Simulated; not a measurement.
## A series of single points on TlI

System: TlI (Pm-3m, 2 atoms in the cell).
Method: DFT, LDA, all-electron PAW with datasets made for the crystal, scalar-relativistic, no spin polarisation.

The 8 runs differ only in the geometry, by an even scaling of the cell at fixed fractional positions. The structure derives from an entry of the Crystallography Open Database.

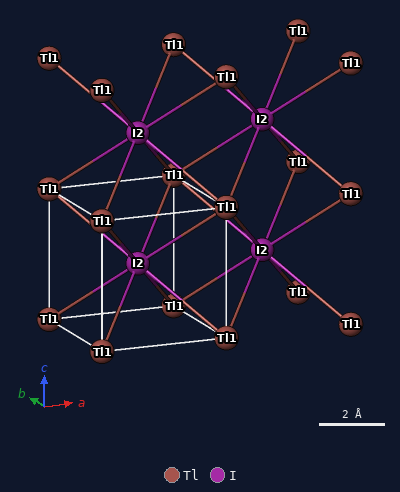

Figure 1. The structure of run 5 (ball-and-stick view of the cell of the calculation, repeated 2 × 1 × 2, seen slightly off an axis; atoms are numbered from 1 in the order of the input).

### Input of run 5
```yaml
crystal:
  lattice:
    - [4.2119469463, 0.0, 0.0]
    - [0.0, 4.2119469463, 0.0]
    - [0.0, 0.0, 4.2119469463]
  atoms:
    - { symbol: Tl, position: [0.0, 0.0, 0.0] }
    - { symbol: I, position: [0.5, 0.5, 0.5] }
kpoints:
  mp_grid: { grid: [6, 6, 6] }
scf:
  occupations: { method: fermi_dirac, width: 0.03 }
hamiltonian:
  xc: lda
  pseudopotentials: { kind: all_electron, datasets: crystal }
output:
  forces: true
  stress: true
  eigenvalues: true
  efg: { contact_densities: true }
```

Command:
```bash
dft run input.yaml --threads 1 --pin off --max-ram 3072MiB --backend cpu --events-out ev --progress --plain --runs-dir out
```

Lattice vectors (Å) and fractional positions of run 5:
```
   4.211947    0.000000    0.000000
   0.000000    4.211947    0.000000
   0.000000    0.000000    4.211947
Tl  0.000000  0.000000  0.000000
I   0.500000  0.500000  0.500000
```

Run 6 differs from it as follows:
```diff
-    - [4.2119469463, 0.0, 0.0]
-    - [0.0, 4.2119469463, 0.0]
-    - [0.0, 0.0, 4.2119469463]
+    - [4.2258021347, 0.0, 0.0]
+    - [0.0, 4.2258021347, 0.0]
+    - [0.0, 0.0, 4.2258021347]
```

### Results, with one run withheld

| run | volume per atom (Å³) | free energy per atom, from the lowest run given (meV) | pressure (GPa) | gap on the mesh (eV) |
| --- | --- | --- | --- | --- |
| 1 | 34.772 | 0.00 | −0.91 | 1.24 |
| 2 | 35.511 | 5.28 | −1.37 | 1.32 |
| 3 | 36.251 | 12.58 | −1.78 | 1.40 |
| 4 | 36.621 | 16.89 | −1.96 | 1.43 |
| 5 | 37.361 | 26.73 | −2.29 | 1.50 |
| 6 | 37.731 | ? | ? | ? |
| 7 | 38.471 | 44.07 | −2.70 | 1.59 |
| 8 | 39.211 | 57.10 | −2.93 | 1.65 |

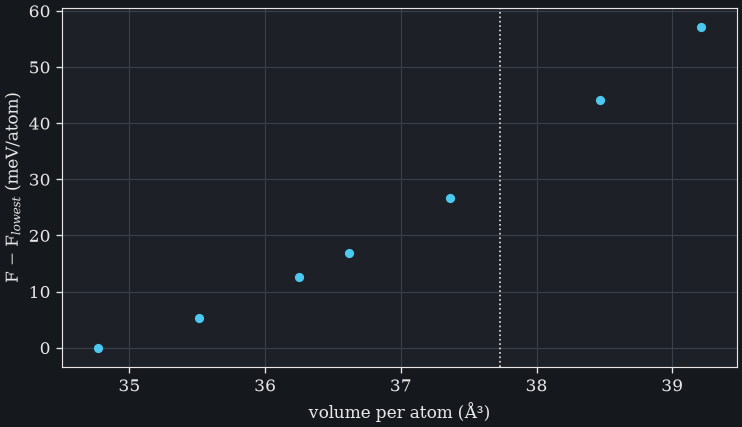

Figure 2. Free energy per atom of the runs given; the dotted line marks run 6.

What should run 6 give?

A cubic polynomial in V^(−2/3) (the Birch–Murnaghan form), fitted to the 7 runs given, misses them by at most 0.01 meV per atom. With x = V^(−2/3) − 0.09032 Å⁻², it reads F = 19.65 − 7877 x + 6.4308e+05 x² + 4.4726e+06 x³ (meV per atom). At run 6 it gives 32.19 meV per atom, and the run itself gives 32.19. The slope of the fit gives a pressure −dF/dV of −2.44 GPa there, and the run prints −2.44 GPa. The fit has no minimum inside this range. The gap on the mesh goes, without turning, from 1.24 eV in run 1 to 1.65 eV in run 8; run 6 has 1.53 eV. These are gaps of this functional on this mesh, which can miss the band edges; they aren't the measured gap.

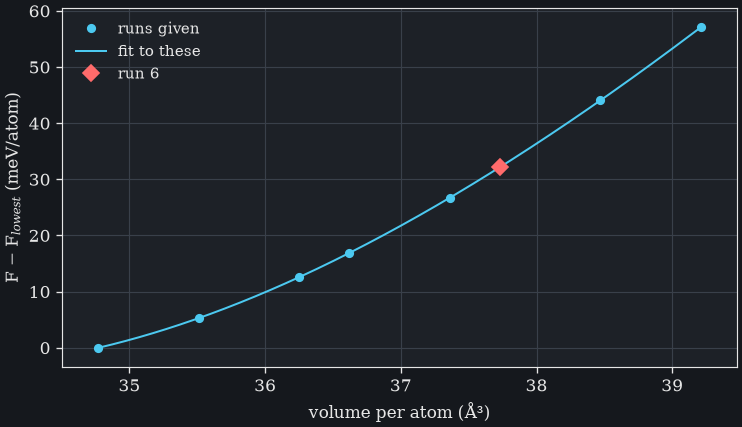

Figure 3. The fit and the withheld run.

### Output, shortened to warnings, some set-up lines, iterations and results (run 6)
```
Basis set: ecut = 240 eV, 619 PW (Γ)
Symmetry: 48 space group operations
k-points: 20 of 216
Initial density: superposition of atomic densities (neutral atoms: chi_scale 0, normalization atom)
[...]
SCF iter   1: F=—  HF=-743965.074969 eV  |F-HF|=—  |Δ(HF+E_count)|=         —  Δρ=1.33e-2  dr2=4.83e-1  ethr=2.62e-3  ⟨swp⟩=4.4  Hψ=1560  notcnv=0
SCF iter   2: F=—  HF=-743964.928742 eV  |F-HF|=—  |Δ(HF+E_count)|=   1.46e-1  Δρ=6.04e-3  dr2=9.71e-2  ethr=2.41e-3  ⟨swp⟩=3.0  Hψ=632  notcnv=0
SCF iter   3: F=—  HF=-743964.888453 eV  |F-HF|=—  |Δ(HF+E_count)|=   4.03e-2  Δρ=2.17e-3  dr2=4.93e-3  ethr=2.48e-5  ⟨swp⟩=2.4  Hψ=1319  notcnv=0
SCF iter   4: F=—  HF=-743964.886353 eV  |F-HF|=—  |Δ(HF+E_count)|=   2.10e-3  Δρ=1.11e-3  dr2=1.23e-3  ethr=2.46e-5  ⟨swp⟩=2.0  Hψ=483  notcnv=0
SCF iter   5: F=—  HF=-743964.885990 eV  |F-HF|=—  |Δ(HF+E_count)|=   3.63e-4  Δρ=1.65e-4  dr2=2.01e-5  ethr=6.15e-6  ⟨swp⟩=3.0  Hψ=718  notcnv=0
SCF iter   6: F=—  HF=-743964.885989 eV  |F-HF|=—  |Δ(HF+E_count)|=   1.15e-6  Δρ=2.94e-5  dr2=4.68e-7  ethr=1.01e-7  ⟨swp⟩=3.0  Hψ=663  notcnv=0
SCF iter   7: F=—  HF=-743964.885990 eV  |F-HF|=—  |Δ(HF+E_count)|=   5.70e-7  Δρ=1.29e-5  dr2=9.43e-8  ethr=2.34e-9  ⟨swp⟩=3.0  Hψ=641  notcnv=0
SCF iter   8: F=-743964.885990 eV  HF=-743964.885990 eV  |F-HF|=7.22e-9  |Δ(HF+E_count)|=   4.87e-8  Δρ=2.84e-6  dr2=6.87e-9  ethr=4.71e-10  ⟨swp⟩=3.0  Hψ=517  notcnv=0
SCF 1 converged in 8 iterations: F = -743964.885990 eV  dr2 = 6.87e-9
  Residual-converged pass: ⟨swp⟩=3.0  Hψ=607  notcnv=0  max |occ|·‖R‖ = 5.2e-6 eV (tolerance 5.3e-6 eV)  dr2=7.19e-9  dr2_onsite=9.12e-9  max |Δocc| = 6.2e-18
SCF converged after 8 iterations
Free energy (F): -743964.885990 eV
Harris-Foulkes:  -743964.885990 eV  (|F-HF|=7.22e-9)
Internal energy: -743964.885990 eV  (E = F + TS)
E sigma→0 (E₀):  -743964.885990 eV
Past the cutoff: the bands carry plane waves up to 1.75 times it, of which those up to 1.5 times it add -0.000373 eV an atom, each by itself; the spheres take 0.000687 eV an atom off the energy for waves past 1.75 times it
By the cutoff:   a pressure is off by up to 0.008 GPa (1.2 times the spheres' own share and the shells' term, over an atom's volume, and 0.004 GPa: a bound that held against runs at twice the plane waves)
Past the cutoffs: a stress includes 0.0009 GPa for waves and charges beyond them, in addition to the slope of what the spheres take
In the spheres:  the bands' charges fall short by 3.7e-6 e at most (sound up to 1e-3), those of shells solved beside the bands by 1.8e-7 e (sound up to 5e-4)
Fermi energy:    9.266369 eV
--- Per-component energies (eV) ---
  E_band       = 28.387226
  E_kinetic    = 261.126605
  E_local      = -2544.696485  (includes V_loc(G=0)·N_el)
  E_nonlocal   = 358.794159
  E_hartree    = 1172.723115
  E_xc         = -180.632339
  E_vxc        = -209.053378  (∫ρ·V_xc dr)
  E_paw        = -748272.171975  (= ΣΔE_a)
  E_vpaw       = -8241.139595  (= ΣTr[D̂ρ^β])
  E_ewald      = -2817.940746
  E_smearing   = -0.000000  (= −TS)
  E_closure    = 8057.911675  (closes the sum)
  Σ components = -743964.885990   (vs F -743964.885990, Δ=0.00e0)
  The terms above E_closure are by the made datasets' own strengths, without shells solved beside the bands.
--- Forces (eV/Å), atoms counted from 1 ---
  atom   1  Tl    -0.00000000    -0.00000000     0.00000000
  atom   2  I      0.00000000    -0.00000000    -0.00000000
  max |Σ_I F_I| component: 4.21e-30 eV/Å
--- Stress (GPa, compression-positive) ---
       -2.438225       0.000000       0.000000
       -0.000000      -2.438225       0.000000
        0.000000       0.000000      -2.438225
  P = ⅓ Tr σ = -2.4382 GPa (-24.382 kbar)
  It holds what live shells' own plane waves past their cutoff add
--- PAW observables at the nuclei: V_zz in 10²¹ V/m², potentials from the cell's mean, atoms counted from 1 ---
  atom   1  Tl V_zz =    -0.000000   η = 0.0000   by run symmetry: forbidden
            electrostatic potential = -17123.365974 V   contact ρ = 15215057.162538 e/Å³
  atom   2  I  V_zz =    -0.000000   η = 0.0000   by run symmetry: forbidden
            electrostatic potential = -8884.813669 V   contact ρ = 1597432.104794 e/Å³
```

Warnings of the run: the field gradients leave out spin–orbit coupling. Spin–orbit coupling is left out, which matters for Tl.

Time and hardware: 8 timed runs behind this (inputs of 2 atoms) took 4.1 to 4.3 s of wall time each (median 4.2 s), on one thread of Arm Neoverse V2. The hosts were shared, so the times are rough. The program was a development build.
